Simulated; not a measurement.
# SiO2 (P3_121): H_O, q = +2, part 2 of 2

Aim: the structure, spin and electronic states of H_O in SiO2 (P3_121) with charge +2. The model is a cell of 72 host atoms with 1 O taken out and 1 H put in.

Plane-wave PAW DFT, r2SCAN; relaxation and single points of a defect supercell at fixed charge in a uniform background.

So far: The structure; Relaxation, r2SCAN.

**2. Relaxation, r2SCAN (continued)**

Level of this step: plane-wave PAW DFT, r2SCAN; relaxation of all atoms of a defect supercell at fixed charge in a uniform background; PAW set soft_1.

The steps of the relaxation:

```csv
step,energy less that of the first step (eV),largest force component (eV/Å)
1,0.0000,4.0624
2,-2.1776,2.5690
3,-3.5733,0.8950
4,-3.6594,0.6850
5,-3.7312,0.3493
6,-3.7446,0.0969
7,-3.7428,0.1190
8,-3.7487,0.0442
9,-3.7495,0.0708
10,-3.7497,0.0648
11,-3.7501,0.0072
12,-3.7501,0.0072
```

Relaxation step 7 was tried and not accepted.

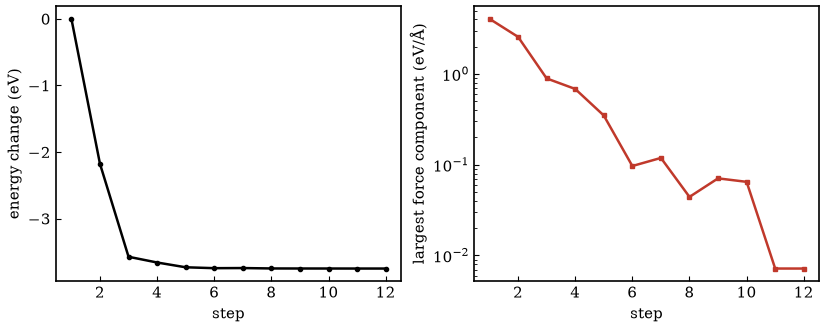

Energy and largest force along the relaxation.

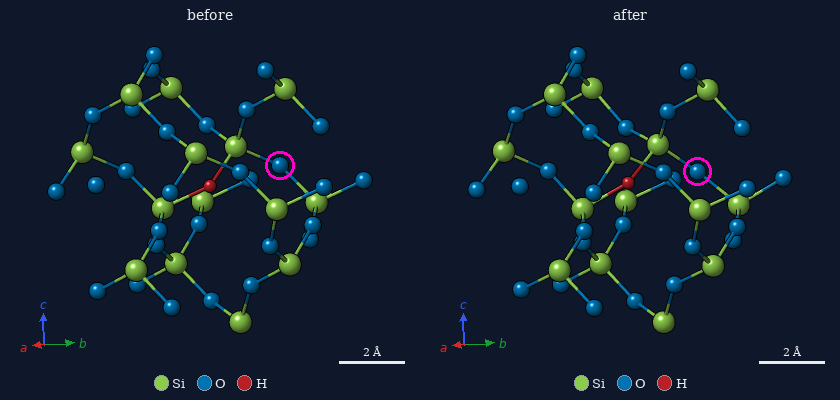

Before and after: the atoms that start within 5 Å of the centre. O34, which moves most, is ringed if it is among them. Bonds to atoms that aren't drawn are left out.

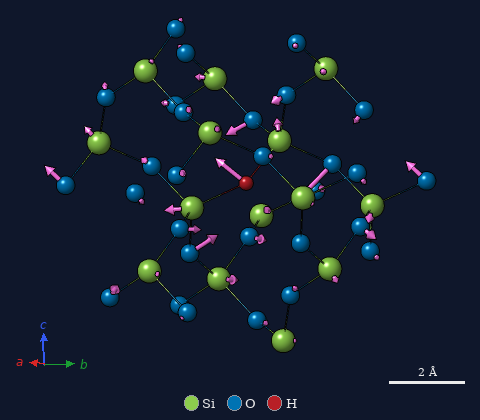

Displacements in the relaxation from the typed sites near the centre, exaggerated, the mean shift taken out; the longest in the cell stands for 0.25 Å. Bonds to atoms that aren't drawn are left out.

The atoms that moved most (Å, from the sites as typed, ahead of the random displacement, the mean shift of all atoms taken out):

```csv
atom,dx,dy,dz,length
O34,0.124,-0.130,-0.172,0.249
H14,0.064,-0.123,0.115,0.180
O4,-0.080,0.097,0.078,0.149
O15,0.062,-0.096,-0.060,0.129
O32,0.027,-0.078,0.081,0.115
Si10,0.028,-0.094,-0.007,0.098
O27,0.016,0.069,-0.050,0.086
O35,0.065,-0.034,-0.031,0.080
```

The largest force component ends at 0.0072 eV/Å, within the tolerance of 0.02 eV/Å. The energy fell by 3.75 eV, counted from the randomly displaced start.

Neighbours of H14 at the end:

```csv
atom,distance (Å)
Si10,1.629
Si30,1.681
O16,2.499
O34,2.532
O15,2.534
O9,2.537
O35,2.554
O4,2.560
```

**3. Single point on the relaxed structure**

Defect states can disperse in a cell of this size, so the energy is taken again at a 2×2×2 shifted mesh, on the relaxed structure. This run also reports how far each state near the gap is spread, and the spin density at the nuclei.

The sampling is now a 2×2×2 shifted mesh.

The input, qp2_M1.point/input.yaml:

```yaml
crystal:
  checkpoint: "../qp2_M1.relax.run"
  host: checkpoint
total_charge: 2
basis:
  ecutwfc: 500
  xc_grid: 2
hamiltonian:
  xc: r2scan
  pseudopotentials: { kind: paw, paw: { folder: soft_1 } }
kpoints:
  mp_grid: { grid: [2, 2, 2], shift: [0.5, 0.5, 0.5] }
magnetization:
  spin_polarized: true
  initial_magnetization: 1
  spin_locking: { lock_magnetization: hard }
scf:
  occupations: { method: fermi_dirac, width: 0.01 }
  max_iter: 60
output:
  forces: true
  eigenvalues: true
  charged_corrections:
    epsilon: [2.49, 2.49, 2.52]
    static_epsilon: [4.64, 4.64, 4.86]
    defect_position: [0.293394, 0.427913, 0.558959]
  eigenstates: { localisation: true }
  populations: true
  efg: {}
checkpoint:
  read: "../qp2_M1.relax.run"
  write: "../qp2_M1.point.run"
  compress: false
  write_wavefunctions: false
  write_every: 100000
```

Run with:

```console
> dft run input.yaml --threads 8 --pin off --max-ram 22609MiB --backend cpu --events-out ev --progress --plain --runs-dir out
```

Numbers of over 12 decimals in the logs are rounded to 6 here.

Log:

```text
[...]
crystal.checkpoint: the structure is that of <dir>, a `relax` run, at its step 12: its result, under r2scan at a charge of 2 e; 72 atoms read, 0 with a starting moment; crystal.structure_sha256 for this input is
[...]
Crystal: 72 atoms, lattice volume = 908.797 Å³
Basis set: ecut = 500 eV, 23025 PW (Γ), exchange–correlation on 144×144×160 points (8 copies of the dense FFT grid, shifted against one another)
Bands: 261, of which v1, the nominal top of the filled ones, is band 189 counted from 1 (188 counted from 0)
Symmetry: 1 space group operations
[...]
k-points: 4 of 8 (time reversal used)
[...]
Stability of the state it starts from, as read at its close in the collinear treatment: not read, because the mixer in use, unlike msr1, does not test its closes by its own steps (another_mixer); its run was given moments
Starting moments: Σ|m| = 1 μB on 72 of 72 sites; this step starts from the density that it was given
[...]
SCF iter   1: F=—  HF=-42173.652203 eV  |F-HF|=—  |Δ(HF+E_count)|=         —  Δρ=2.50e-3 (↑4.55e-5 ↓2.50e-3)  dr2=8.07e-2  dr2_τ=1.13e-3  dr2_m=1.30e-2  M=1.000 μB ∫|m|=1.171 μB  β_m=1.20  ethr=2.17e-5  ⟨swp⟩=7.5  Hψ=15741  notcnv=0
[...]
spin=Collinear: Kerker preconditioning applied to the charge; magnetization (m = ρ↑ − ρ↓) channel mixes plain (no charge-response kernel on spin).
SCF iter   2: F=—  HF=-42173.648024 eV  |F-HF|=—  |Δ(HF+E_count)|=   4.18e-3  Δρ=1.02e-3 (↑8.51e-4 ↓1.02e-3)  dr2=6.08e-2  dr2_τ=1.00e-4  dr2_m=1.79e-4  M=1.000 μB ∫|m|=1.158 μB  β_m=1.20  ethr=2.14e-5  ⟨swp⟩=3.2  Hψ=3304  notcnv=0  κ⁻¹=1.0e0(r=1)
[...]
SCF iter  23: F=-42173.648066 eV  HF=-42173.648066 eV  |F-HF|=1.27e-8  |Δ(HF+E_count)|=   6.50e-9  Δρ=5.07e-7 (↑5.07e-7 ↓4.93e-7)  dr2=1.67e-8  dr2_τ=8.62e-11  dr2_m=1.22e-10  M=1.000 μB ∫|m|=1.155 μB  ethr=7.46e-12  ⟨swp⟩=3.0  Hψ=4200  notcnv=0
SCF 1 converged in 23 iterations: F = -42173.648066 eV  dr2 = 1.67e-8
[...]
this state was not tested for a lower state beside it, because the mixer in use, unlike msr1, does not test its closes by its own steps (another_mixer; see scf.mixing.algorithm and scf.lower_state_search)
SCF converged after 23 iterations
Magnetization: 1.0000 μB (189.0000 up, 188.0000 down)
Absolute magnetization: 1.1552 μB (∫|ρ↑−ρ↓|, with the PAW one-centre terms)
[...]
Per-site moments (μB) at R_I (Å): [(-0.000468599, 0.665235), (-0.000374508, 0.663093), (-0.00056241, 0.663659), [... 69 left out ...]
Free energy (F): -42173.648066 eV
[...]
Internal energy: -42173.636832 eV  (E = F + TS)
E sigma→0 (E₀):  -42173.642449 eV
Entropy (-TS):   -0.011234 eV (-0.156 meV/atom)
Fermi energy:    1.933929 (↑ 4.594920, ↓ 1.933914) eV
[...]
--- Forces (eV/Å), atoms counted from 1 ---
  atom   1  Si    -0.04274608    -0.00506429    -0.06487344
  atom   2  Si    -0.00741474     0.01576556     0.01703518
  [... 1 atom left out ...]
  atom   4  O      0.00155518    -0.00034933    -0.01103026
  [... 4 atoms left out ...]
  atom   9  O     -0.00279515     0.00101561    -0.00166554
  atom  10  Si     0.00384807    -0.01237573     0.01466492
  [... 3 atoms left out ...]
  atom  14  H     -0.00286613     0.00740907     0.00440752
  atom  15  O      0.00273121     0.00345314     0.00153736
  atom  16  O     -0.00675833     0.01704027    -0.01371361
  [... 9 atoms left out ...]
  atom  26  O     -0.01375761    -0.01188829    -0.05356228
  [... 3 atoms left out ...]
  atom  30  Si     0.00517462    -0.02171851    -0.02039505
  [... 3 atoms left out ...]
  atom  34  O      0.00124895    -0.00222207    -0.00443310
  atom  35  O      0.00438350     0.00741277     0.00965908
  [... 37 atoms left out ...]
  max |Σ_I F_I| component: 1.08e-3 eV/Å
--- PAW observables at the nuclei: V_zz in 10²¹ V/m², potentials from the cell's mean, atoms counted from 1 ---
  [... 6 lines on atoms farther from the defect left out ...]
  atom   4  O  V_zz =    +9.463294   η = 0.3342   by run symmetry: allowed
            electrostatic potential = -618.645117 V   contact ρ = 2152.080970 e/Å³   contact ρ_s (e/Å³): all electrons +0.000179, valence +0.004242
  [... 8 lines on atoms farther from the defect left out ...]
  atom   9  O  V_zz =    +9.238094   η = 0.3545   by run symmetry: allowed
[...]
atom  10  Si V_zz =    +5.854335   η = 0.1194   by run symmetry: allowed
[...]
atom  14  H  V_zz =    +1.699388   η = 0.0896   by run symmetry: allowed
[...]
atom  15  O  V_zz =    +9.023432   η = 0.0490   by run symmetry: allowed
[...]
atom  16  O  V_zz =    +9.231963   η = 0.2079   by run symmetry: allowed
[...]
atom  26  O  V_zz =    +8.563126   η = 0.1763   by run symmetry: allowed
[...]
atom  30  Si V_zz =    +7.005286   η = 0.2073   by run symmetry: allowed
[...]
atom  34  O  V_zz =    +9.555750   η = 0.2632   by run symmetry: allowed
[...]
atom  35  O  V_zz =    +9.182432   η = 0.1558   by run symmetry: allowed
[...]
F Makov-Payne    = n/a  (the rows are of the electrons' constant alone; dft place-levels tells what screens the charge)
[...]
--- Band table (eV; the first three rows and the last of 8) ---
[...]
[... further k-points left out ...]
--- Löwdin populations: 72 sites ---
  site symbol       q [e]    m [muB]
     0     Si      2.1837    -0.0035
     1     Si      2.1772    -0.0027
  [... 1 atom left out ...]
     3      O      6.7627     0.0024
  [... 4 atoms left out ...]
     8      O      6.7636     0.0025
     9     Si      2.2596    -0.0005
  [... 3 atoms left out ...]
    13      H      1.2002     0.0003
    14      O      6.7614     0.0018
    15      O      6.7652     0.0015
  [... 9 atoms left out ...]
    25      O      6.7749     0.0278
  [... 3 atoms left out ...]
    29     Si      2.2410    -0.0003
  [... 3 atoms left out ...]
    33      O      6.7594     0.0019
    34      O      6.7576     0.0014
  [... 37 atoms left out ...]
  spilling = 0.013631 (of n_electrons = 377.000000)
```

Wall time 5 min (8 threads of Arm Neoverse V2, shared host); peak memory 10 GiB; 30 min of CPU time.

Under r2SCAN at a 2×2×2 shifted mesh the largest force component on this structure is 0.12 eV/Å, so it isn't at rest in these settings.

From eigenstates.tsv, first k-point; energies on the run's zero. The participation number counts the atoms that a state is spread over, of 72; bands count from 0.

```csv
spin,band,energy (eV),occupation,participation,largest share on,share
down,182,1.722,1.00,30.9,O52,0.05
down,183,1.779,1.00,28.3,O72,0.09
down,184,1.848,1.00,34.5,O52,0.06
down,185,1.850,1.00,29.0,O23,0.08
down,186,1.895,0.98,35.0,O25,0.06
down,187,1.909,0.93,32.1,O68,0.06
down,188,1.951,0.16,31.0,O63,0.06
down,189,7.337,0.00,6.2,H14,0.28
down,190,9.392,0.00,60.9,H14,0.04
down,191,9.832,0.00,21.7,H14,0.16
down,192,9.947,0.00,27.7,H14,0.13
up,183,1.696,1.00,31.4,O72,0.07
up,184,1.767,1.00,31.6,O61,0.08
up,185,1.792,1.00,22.5,O7,0.10
up,186,1.820,1.00,34.9,O18,0.06
up,187,1.830,1.00,33.8,O68,0.06
up,188,1.854,1.00,35.0,O58,0.05
up,189,7.335,0.00,6.2,H14,0.28
up,190,9.381,0.00,61.3,H14,0.04
up,191,9.824,0.00,22.0,H14,0.16
up,192,9.939,0.00,28.5,H14,0.12
up,193,10.188,0.00,46.2,Si30,0.04
```

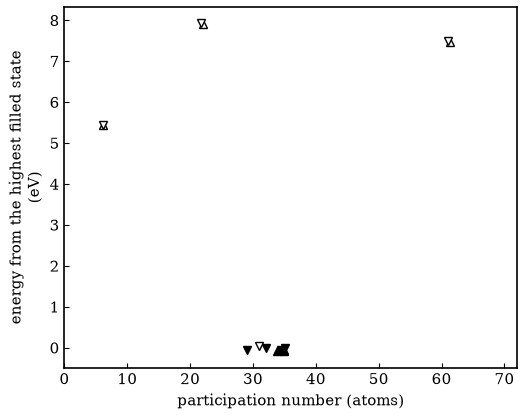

States next to the filling edge at the first k-point: energy against spread. Filled marks are occupied, open marks empty; triangles up and down are the spins.

Valence electrons by atom (Löwdin), nearest atoms first, with the excess over far atoms of the same element, which can also hold differences between inequivalent host sites (the log counts sites from 0):

```csv
atom,distance from the centre (Å),electrons,excess
H14,0.18,1.200,-
Si30,1.68,2.241,0.058
Si10,1.70,2.260,0.077
O34,2.42,6.759,-0.009
O4,2.54,6.763,-0.006
O9,2.57,6.764,-0.005
O15,2.59,6.761,-0.007
O35,2.60,6.758,-0.011
```

The atoms' spheres hold 0.82 of the 1 μB, none over 0.04 μB.

Isotropic hyperfine couplings from the contact spin densities (Fermi contact term with core polarisation, no dipolar part), the largest:

```csv
atom,isotope,distance from the centre (Å),contact spin density (e/Å³),A (MHz)
Si20,29Si,5.67,-0.0513,6.8
Si57,29Si,5.86,-0.0512,6.7
Si37,29Si,6.61,-0.0498,6.6
Si66,29Si,4.18,-0.0463,6.1
Si29,29Si,5.92,-0.0449,5.9
Si64,29Si,4.20,-0.0437,5.8
Si47,29Si,4.53,-0.0404,5.3
Si55,29Si,6.34,-0.0365,4.8
Si46,29Si,4.69,-0.0362,4.8
Si21,29Si,4.40,-0.0329,4.3
```

From the caveats of place-levels on the r2SCAN run of this state at a 2×2×2 shifted mesh, each cut to its opening words:

- charge +2 (1 μB): it parts from the run at its places by a charge that spreads by about 2 Å along one vector (1.5 Å or more is wide), by its potential at epsilon [2.49, 2.49, [...]
- charge +2 (1 μB): a band-filling correction moves a carrier to the host's band edge, which changes its energy by -0.757 eV
- charge +2 (1 μB): its alignment with the host at atomic sites is doubtful: the mean over the far sites moves by +0.1269 eV from their farther parts to their nearer, more than [...]
- charge +2 (1 μB): its displacements don't fall off away from the defect: farther atoms stand 0.024 Å off the host's places
- charge +2 (1 μB): flagged: stability check not made

**4. What came out**

| Item | Value |
| --- | --- |
| charge | +2 |
| total moment | 1.00 μB, locked in the input |
| energy gained in the first finished relaxation of this state as set up | 3.75 eV, from the randomly displaced start |
| largest displacement from the ideal sites | 0.25 Å |
| neighbours of H14 | Si 1.63, Si 1.68, O 2.50, O 2.53, O 2.53, O 2.54, O 2.55, O 2.56 Å |
| move of H14 off its site | 0.18 Å |
| states at the filling edge | filled in part |

At charge +2 the cell relaxes by 3.75 eV from its start (a figure that depends in part on that start) in its first finished relaxation; after the last one (r2SCAN) atoms stand up to 0.25 Å from the ideal sites. place-levels (r2SCAN) holds charge +2 at 1 μB, and puts (+2/+1) at 0.00 eV (with band filling) above the valence top, with a gap of 6.60 eV. The energy fell by 3.750 eV from the randomly displaced start; against the sites as typed, O34 ends farthest off, by 0.25 Å, once the mean shift is taken out. Against a neutral run at the same places, place-levels reads the difference in charge as wide (2.04 Å where it is widest against the cell, wide from 1.48 Å); the carrier so read can be that of either run. Under r2SCAN at a 2×2×2 shifted mesh, some levels at the filling edge are filled in part, under a smearing of 0.01 eV. Under r2SCAN at a 2×2×2 shifted mesh, the place-levels run that reads this state adds a band-filling term of -0.76 eV, which it does where it finds carriers beyond a band edge of the host. Under r2SCAN the spin or a carrier reads as spread out; as far as it is, those hyperfine couplings shrink as the cell grows and aren't those of a centre alone. Keep in mind: r2SCAN makes the gap too small and tends to spread out bound carriers; force components of up to 0.12 eV/Å remain in a run at the final settings.

[Logs are printed without paths, hosts, clocks, repeated set-up lines and the standing remarks that a program may print on its own settings, such as how far it seeks lower states.]

[Hosts, paths, dates, database ids (printed as entryN), source tags and the programs' standing remarks are cut or masked in the printed files.]

[A defect's name tells the site on which it was built; relaxed atoms can leave that site.]

[For some hosts the program warned that the k-mesh of the response run may be too coarse for force constants and the static dielectric constant; such warnings are not shown here.]
